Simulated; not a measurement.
**Molecular dynamics of SnHSF**

The run: molecular dynamics of SnHSF. Method and program: RKS PBE-d4/def2-SVP.

The geometry comes from this level: PBE0-D4/def2-TZVP. Figures and captions count atoms from 1; the log counts them from 0 in places.

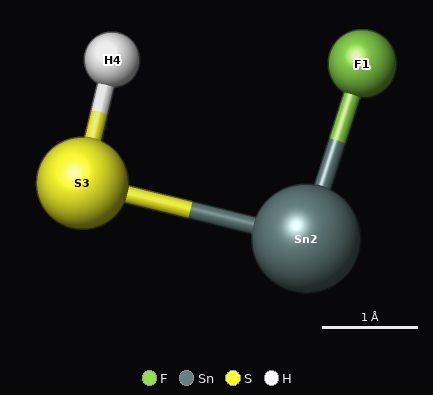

Figure 1. The starting structure (ball-and-stick view, seen on its broad side; atoms are numbered from 1 in the order of the input). Sticks mark near contacts.

## The input
```yaml
crystal:
  periodic: [false, false, false]
  atoms:
    - {symbol: F, position_ang: [-1.622826, -0.458031, 0.334766]}
    - {symbol: Sn, position_ang: [-0.523415, 1.102387, 0.725657]}
    - {symbol: S, position_ang: [1.440089, 0.206656, -0.381613]}
    - {symbol: H, position_ang: [0.761651, -0.911313, -0.699109]}
basis:
  gaussian: {orbitals: def2-SVP}
hamiltonian: {xc: {name: PBE}, dispersion: d4}
md: {timestep: 1 fs, n_steps: 20, ensemble: nvt_nose_hoover, temperature: 1500, initial_velocities: maxwell_boltzmann, seed: 981}
```

Machine: 4 threads of AMD EPYC, 54 GiB of memory available, shared host.

Run as:
```bash
dft run in.yaml --threads 4 --pin off --events-out ev --progress --plain --max-ram 10444MiB
```

## The program's output
```
Functional definition: PBE
  name "PBE"
  cite "Perdew, Burke & Ernzerhof, Phys. Rev. Lett. 77, 3865 (1996) doi:10.1103/PhysRevLett.77.3865"
  parent pbe
  parameter kappa = 0.804
  parameter beta = 0.06672455060314922
  exchange = pbe_x(kappa = kappa, mu = beta*pi^2/3)
  correlation = pbe_c(beta = beta)
702 factors; their error is unknown
mean field evaluation 1: about -19385.6194 eV, gradient 4.2e1 eV
mean field evaluation 2: about -19302.2676 eV, gradient 2.0e2 eV
mean field evaluation 4: about -19387.9798 eV, gradient 1.8e1 eV
mean field evaluation 8: about -19389.1330 eV, gradient 4.2e-2 eV
mean field evaluation 16: about -19389.1017 eV, gradient 2.0e-5 eV
mean field -19389.10170993 eV, -712.5363454346 hartree, gradient 2.0e-5 eV, S^2 0.000000; 0 other end points of the search recorded, 0 dependent functions left out
the calculation of the forces begins
reference -19389.10173845 eV, -712.5363464830 hartree; 24, 24 occupied and 39, 39 virtual orbitals, 702 factors
md step     0: t =     0.00 fs  T =  1500.0 K  F+E_penalty+E_count = -19389.19677440 eV  E_kin = 0.387780 eV  conserved = -19388.80899440 eV  (25 SCF iters)
these checks for a lower state are left out or cut short: starts, cluster_reference, orbital_swaps, neighbouring_geometries, increment
702 factors; their error is unknown
mean field -19389.08329750 eV, -712.5356687906 hartree, gradient 5.9e-5 eV, S^2 0.000000; 0 other end points of the search recorded, 0 dependent functions left out
[... from here on the field's lines of each further geometry are left out, up to the last ...]
md step     1: t =     1.00 fs  T =  1429.2 K  F+E_penalty+E_count = -19389.17825663 eV  E_kin = 0.369467 eV  conserved = -19388.80878974 eV  (24 SCF iters, 3 dispersion substeps)
md step     2: t =     2.00 fs  T =  1357.7 K  F+E_penalty+E_count = -19389.15996201 eV  E_kin = 0.350985 eV  conserved = -19388.80898169 eV  (24 SCF iters, 3 dispersion substeps)
md step     3: t =     3.00 fs  T =  1277.3 K  F+E_penalty+E_count = -19389.13946472 eV  E_kin = 0.330210 eV  conserved = -19388.80926935 eV  (24 SCF iters, 3 dispersion substeps)
md step     4: t =     4.00 fs  T =  1175.5 K  F+E_penalty+E_count = -19389.11314528 eV  E_kin = 0.303897 eV  conserved = -19388.80928130 eV  (24 SCF iters, 3 dispersion substeps)
md step     5: t =     5.00 fs  T =  1054.0 K  F+E_penalty+E_count = -19389.08139478 eV  E_kin = 0.272478 eV  conserved = -19388.80897907 eV  (24 SCF iters, 3 dispersion substeps)
md step     6: t =     6.00 fs  T =   931.2 K  F+E_penalty+E_count = -19389.04921446 eV  E_kin = 0.240726 eV  conserved = -19388.80859319 eV  (24 SCF iters, 3 dispersion substeps)
md step     7: t =     7.00 fs  T =   830.0 K  F+E_penalty+E_count = -19389.02278777 eV  E_kin = 0.214575 eV  conserved = -19388.80837082 eV  (24 SCF iters, 3 dispersion substeps)
md step     8: t =     8.00 fs  T =   763.7 K  F+E_penalty+E_count = -19389.00564019 eV  E_kin = 0.197436 eV  conserved = -19388.80843012 eV  (24 SCF iters, 3 dispersion substeps)
md step     9: t =     9.00 fs  T =   728.6 K  F+E_penalty+E_count = -19388.99677561 eV  E_kin = 0.188360 eV  conserved = -19388.80872283 eV  (24 SCF iters, 3 dispersion substeps)
md step    10: t =    10.00 fs  T =   707.5 K  F+E_penalty+E_count = -19388.99152808 eV  E_kin = 0.182895 eV  conserved = -19388.80903848 eV  (25 SCF iters, 3 dispersion substeps)
md step    11: t =    11.00 fs  T =   682.4 K  F+E_penalty+E_count = -19388.98497736 eV  E_kin = 0.176408 eV  conserved = -19388.80908921 eV  (25 SCF iters, 3 dispersion substeps)
md step    12: t =    12.00 fs  T =   650.8 K  F+E_penalty+E_count = -19388.97634601 eV  E_kin = 0.168238 eV  conserved = -19388.80875624 eV  (25 SCF iters, 3 dispersion substeps)
md step    13: t =    13.00 fs  T =   630.6 K  F+E_penalty+E_count = -19388.97056128 eV  E_kin = 0.163019 eV  conserved = -19388.80833230 eV  (25 SCF iters, 3 dispersion substeps)
md step    14: t =    14.00 fs  T =   643.8 K  F+E_penalty+E_count = -19388.97378290 eV  E_kin = 0.166434 eV  conserved = -19388.80829984 eV  (25 SCF iters, 3 dispersion substeps)
md step    15: t =    15.00 fs  T =   691.9 K  F+E_penalty+E_count = -19388.98645383 eV  E_kin = 0.178871 eV  conserved = -19388.80872220 eV  (25 SCF iters, 3 dispersion substeps)
md step    16: t =    16.00 fs  T =   752.6 K  F+E_penalty+E_count = -19389.00234934 eV  E_kin = 0.194558 eV  conserved = -19388.80915476 eV  (25 SCF iters, 3 dispersion substeps)
md step    17: t =    17.00 fs  T =   801.8 K  F+E_penalty+E_count = -19389.01487022 eV  E_kin = 0.207269 eV  conserved = -19388.80922656 eV  (25 SCF iters, 3 dispersion substeps)
md step    18: t =    18.00 fs  T =   833.8 K  F+E_penalty+E_count = -19389.02262558 eV  E_kin = 0.215565 eV  conserved = -19388.80898145 eV  (25 SCF iters, 3 dispersion substeps)
md step    19: t =    19.00 fs  T =   861.2 K  F+E_penalty+E_count = -19389.02909593 eV  E_kin = 0.222649 eV  conserved = -19388.80869378 eV  (25 SCF iters, 3 dispersion substeps)
the calculation of the forces begins
reference -19388.94669875 eV, -712.5306488789 hartree; 24, 24 occupied and 39, 39 virtual orbitals, 702 factors
702 factors; their error is unknown
mean field evaluation 128: about -19388.9467 eV, gradient 1.5e-2 eV
mean field -19388.94666868 eV, -712.5306477741 hartree, gradient 6.2e-5 eV, S^2 0.000000; 1 other end points of the search recorded, 0 dependent functions left out
the calculation of the forces begins
reference -19388.94669875 eV, -712.5306488789 hartree; 24, 24 occupied and 39, 39 virtual orbitals, 702 factors
md step    20: t =    20.00 fs  T =   899.7 K  F+E_penalty+E_count = -19389.03858354 eV  E_kin = 0.232592 eV  conserved = -19388.80859695 eV  (27 SCF iters, 3 dispersion substeps)
```

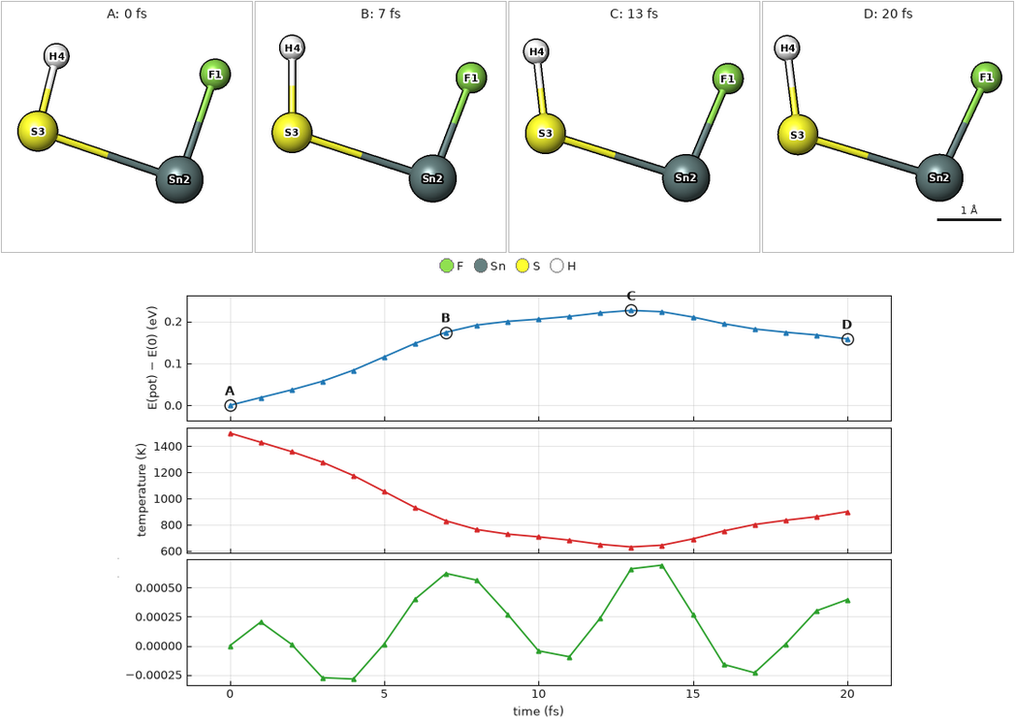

Figure 2. Frames of the molecular dynamics (ball-and-stick, seen at a tilt) above the curves, on which the letters mark them. The trajectory kept here has 21 frames over 20 fs. The temperature starts at 1500 K, ranges from 631 to 1500 K and averages 741 K over the second half. The potential energy ends 0.158 eV above its first value. The conserved quantity stays within 0.00098 eV. After an unweighted best fit of the last frame on the first, the root-mean-square displacement is 0.29 Å.

```
Total energy: -19389.03861360 eV, -712.5340266876 hartree
Atom 0 at    -1.770038    -0.390999     0.406329 Å, force    -0.308069    -0.494861    -0.062215 eV/Å
Atom 1 at    -0.512968     1.077238     0.711845 Å, force    -0.450973     0.641982     0.407695 eV/Å
Atom 2 at     1.469389     0.265710    -0.372917 Å, force     1.070023    -0.903797    -0.571591 eV/Å
Atom 3 at     1.374062    -1.091169    -0.697852 Å, force    -0.310981     0.756676     0.226111 eV/Å
Dipole moment:     0.064432     0.204713     0.144190 e Å
```

## Trajectory as extended XYZ (Å, eV, eV/Å), 21 frames, from step=0 to step=20
```
4
Properties=species:S:1:pos:R:3:forces:R:3 step=0 time_fs=0.0 energy=-19389.19677 temperature=1500.0
F    -1.6228   -0.4580    0.3348   -0.4815  -0.6947  -0.1768
Sn   -0.5234    1.1024    0.7257   -0.0138   0.9043   0.4481
S     1.4401    0.2067   -0.3816    0.7770   0.1891  -0.1717
H     0.7617   -0.9113   -0.6991   -0.2817  -0.3988  -0.0996
4
Properties=species:S:1:pos:R:3:forces:R:3 step=1 time_fs=1.0 energy=-19389.17826 temperature=1429.2
F    -1.6248   -0.4476    0.3398   -0.6271  -0.8826  -0.2135
Sn   -0.5231    1.0999    0.7245    0.0650   1.0856   0.5046
S     1.4386    0.2105   -0.3799    0.9042   0.2560  -0.1821
H     0.8132   -0.9315   -0.7070   -0.3421  -0.4590  -0.1090
4
Properties=species:S:1:pos:R:3:forces:R:3 step=2 time_fs=2.0 energy=-19389.15996 temperature=1357.7
F    -1.6271   -0.4377    0.3447   -0.7726  -1.0663  -0.2487
Sn   -0.5229    1.0974    0.7233    0.1468   1.2622   0.5586
S     1.4374    0.2143   -0.3782    0.9266   0.1376  -0.2445
H     0.8614   -0.9560   -0.7159   -0.3008  -0.3335  -0.0655
4
Properties=species:S:1:pos:R:3:forces:R:3 step=3 time_fs=3.0 energy=-19389.13947 temperature=1277.3
F    -1.6298   -0.4283    0.3496   -0.9138  -1.2410  -0.2813
Sn   -0.5226    1.0951    0.7222    0.2285   1.4303   0.6092
S     1.4365    0.2182   -0.3766    0.8881  -0.1293  -0.3484
H     0.9068   -0.9837   -0.7255   -0.2028  -0.0599   0.0206
4
Properties=species:S:1:pos:R:3:forces:R:3 step=4 time_fs=4.0 energy=-19389.11314 temperature=1175.5
F    -1.6329   -0.4195    0.3542   -1.0463  -1.4018  -0.3105
Sn   -0.5223    1.0929    0.7211    0.3067   1.5854   0.6552
S     1.4358    0.2221   -0.3751    0.8415  -0.4579  -0.4686
H     0.9503   -1.0120   -0.7349   -0.1020   0.2743   0.1239
4
Properties=species:S:1:pos:R:3:forces:R:3 step=5 time_fs=5.0 energy=-19389.08140 temperature=1054.0
F    -1.6366   -0.4115    0.3587   -1.1659  -1.5441  -0.3354
Sn   -0.5219    1.0908    0.7201    0.3782   1.7230   0.6955
S     1.4354    0.2259   -0.3738    0.8228  -0.7582  -0.5782
H     0.9927   -1.0377   -0.7430   -0.0350   0.5792   0.2181
4
Properties=species:S:1:pos:R:3:forces:R:3 step=6 time_fs=6.0 energy=-19389.04921 temperature=931.2
F    -1.6409   -0.4042    0.3631   -1.2687  -1.6633  -0.3551
Sn   -0.5215    1.0889    0.7191    0.4394   1.8385   0.7289
S     1.4353    0.2294   -0.3726    0.8451  -0.9668  -0.6581
H     1.0349   -1.0578   -0.7491   -0.0158   0.7916   0.2844
4
Properties=species:S:1:pos:R:3:forces:R:3 step=7 time_fs=7.0 energy=-19389.02279 temperature=830.0
F    -1.6458   -0.3978    0.3672   -1.3510  -1.7556  -0.3688
Sn   -0.5211    1.0871    0.7182    0.4870   1.9277   0.7542
S     1.4354    0.2326   -0.3716    0.9063  -1.0496  -0.6980
H     1.0768   -1.0704   -0.7525   -0.0423   0.8775   0.3126
4
Properties=species:S:1:pos:R:3:forces:R:3 step=8 time_fs=8.0 energy=-19389.00564 temperature=763.7
F    -1.6514   -0.3922    0.3712   -1.4098  -1.8177  -0.3759
Sn   -0.5207    1.0855    0.7174    0.5180   1.9870   0.7707
S     1.4358    0.2355   -0.3709    0.9969  -0.9920  -0.6939
H     1.1184   -1.0746   -0.7529   -0.1050   0.8226   0.2990
4
Properties=species:S:1:pos:R:3:forces:R:3 step=9 time_fs=9.0 energy=-19388.99678 temperature=728.6
F    -1.6577   -0.3876    0.3750   -1.4428  -1.8474  -0.3759
Sn   -0.5202    1.0840    0.7166    0.5298   2.0138   0.7779
S     1.4364    0.2381   -0.3703    1.1046  -0.7928  -0.6459
H     1.1590   -1.0708   -0.7504   -0.1916   0.6264   0.2439
4
Properties=species:S:1:pos:R:3:forces:R:3 step=10 time_fs=10.0 energy=-19388.99153 temperature=707.5
F    -1.6647   -0.3840    0.3786   -1.4485  -1.8435  -0.3688
Sn   -0.5197    1.0827    0.7159    0.5210   2.0069   0.7756
S     1.4374    0.2405   -0.3699    1.2154  -0.4690  -0.5597
H     1.1978   -1.0611   -0.7456   -0.2879   0.3056   0.1530
4
Properties=species:S:1:pos:R:3:forces:R:3 step=11 time_fs=11.0 energy=-19388.98498 temperature=682.4
F    -1.6725   -0.3812    0.3820   -1.4263  -1.8063  -0.3548
Sn   -0.5191    1.0815    0.7152    0.4908   1.9662   0.7640
S     1.4388    0.2427   -0.3697    1.3131  -0.0677  -0.4499
H     1.2338   -1.0485   -0.7393   -0.3775  -0.0922   0.0408
4
Properties=species:S:1:pos:R:3:forces:R:3 step=12 time_fs=12.0 energy=-19388.97635 temperature=650.8
F    -1.6810   -0.3794    0.3852   -1.3768  -1.7370  -0.3344
Sn   -0.5185    1.0805    0.7146    0.4394   1.8934   0.7437
S     1.4406    0.2449   -0.3697    1.3818   0.3223  -0.3427
H     1.2662   -1.0367   -0.7326   -0.4445  -0.4787  -0.0666
4
Properties=species:S:1:pos:R:3:forces:R:3 step=13 time_fs=13.0 energy=-19388.97056 temperature=630.6
F    -1.6903   -0.3784    0.3883   -1.3013  -1.6384  -0.3082
Sn   -0.5179    1.0797    0.7141    0.3679   1.7914   0.7157
S     1.4427    0.2472   -0.3697    1.4112   0.5853  -0.2708
H     1.2944   -1.0296   -0.7266   -0.4778  -0.7383  -0.1366
4
Properties=species:S:1:pos:R:3:forces:R:3 step=14 time_fs=14.0 energy=-19388.97378 temperature=643.8
F    -1.7001   -0.3783    0.3912   -1.2023  -1.5141  -0.2774
Sn   -0.5172    1.0790    0.7136    0.2783   1.6641   0.6811
S     1.4454    0.2497   -0.3698    1.4010   0.6287  -0.2585
H     1.3180   -1.0294   -0.7218   -0.4770  -0.7787  -0.1452
4
Properties=species:S:1:pos:R:3:forces:R:3 step=15 time_fs=15.0 energy=-19388.98645 temperature=691.9
F    -1.7106   -0.3790    0.3940   -1.0829  -1.3686  -0.2431
Sn   -0.5165    1.0784    0.7132    0.1733   1.5162   0.6413
S     1.4484    0.2524   -0.3700    1.3616   0.4402  -0.3064
H     1.3371   -1.0368   -0.7185   -0.4521  -0.5878  -0.0919
4
Properties=species:S:1:pos:R:3:forces:R:3 step=16 time_fs=16.0 energy=-19389.00235 temperature=752.6
F    -1.7217   -0.3803    0.3966   -0.9466  -1.2068  -0.2065
Sn   -0.5158    1.0780    0.7129    0.0567   1.3528   0.5976
S     1.4518    0.2552   -0.3703    1.3066   0.0956  -0.3908
H     1.3518   -1.0498   -0.7160   -0.4168  -0.2416  -0.0003
4
Properties=species:S:1:pos:R:3:forces:R:3 step=17 time_fs=17.0 energy=-19389.01487 temperature=801.8
F    -1.7332   -0.3823    0.3991   -0.7971  -1.0338  -0.1691
Sn   -0.5151    1.0777    0.7125   -0.0676   1.1790   0.5512
S     1.4557    0.2581   -0.3707    1.2462  -0.2902  -0.4792
H     1.3626   -1.0651   -0.7135   -0.3814   0.1450   0.0971
4
Properties=species:S:1:pos:R:3:forces:R:3 step=18 time_fs=18.0 energy=-19389.02263 temperature=833.8
F    -1.7452   -0.3848    0.4016   -0.6385  -0.8546  -0.1319
Sn   -0.5143    1.0775    0.7123   -0.1959   0.9997   0.5033
S     1.4599    0.2608   -0.3713    1.1855  -0.6192  -0.5462
H     1.3697   -1.0790   -0.7101   -0.3511   0.4741   0.1747
4
Properties=species:S:1:pos:R:3:forces:R:3 step=19 time_fs=19.0 energy=-19389.02910 temperature=861.2
F    -1.7575   -0.3877    0.4040   -0.4744  -0.6736  -0.0960
Sn   -0.5136    1.0773    0.7120   -0.3247   0.8194   0.4552
S     1.4645    0.2634   -0.3720    1.1264  -0.8325  -0.5783
H     1.3734   -1.0884   -0.7050   -0.3274   0.6867   0.2191
4
Properties=species:S:1:pos:R:3:forces:R:3 step=20 time_fs=20.0 energy=-19389.03858 temperature=899.7
F    -1.7700   -0.3910    0.4063   -0.3081  -0.4949  -0.0622
Sn   -0.5130    1.0772    0.7118   -0.4510   0.6420   0.4077
S     1.4694    0.2657   -0.3729    1.0700  -0.9038  -0.5716
H     1.3741   -1.0912   -0.6979   -0.3110   0.7567   0.2261
```

## Key numbers

```csv
quantity,value
outcome,finished
mean temperature over the second half,741 K
trajectory,"20 steps, 20 fs"
ensemble,nvt_nose_hoover
temperature in the input,1500 K
time step,1 fs
potential energy (last step),−19389.0386 eV
mean-field energy (last step),−19388.9467 eV
dispersion energy (last step),−0.0919 eV
SCF solution under orbital rotations (last step),stable
largest force (length of the vector) (last step),1.513 eV/Å
dipole moment (last step),1.24 D
wall time,4.3 s (CPU time 13 s)
peak memory,0.13 GiB
```

## Notes

So short a trajectory is not equilibrated. The mean temperature stays far from the 1500 K of the thermostat over the second half: the run isn't equilibrated.
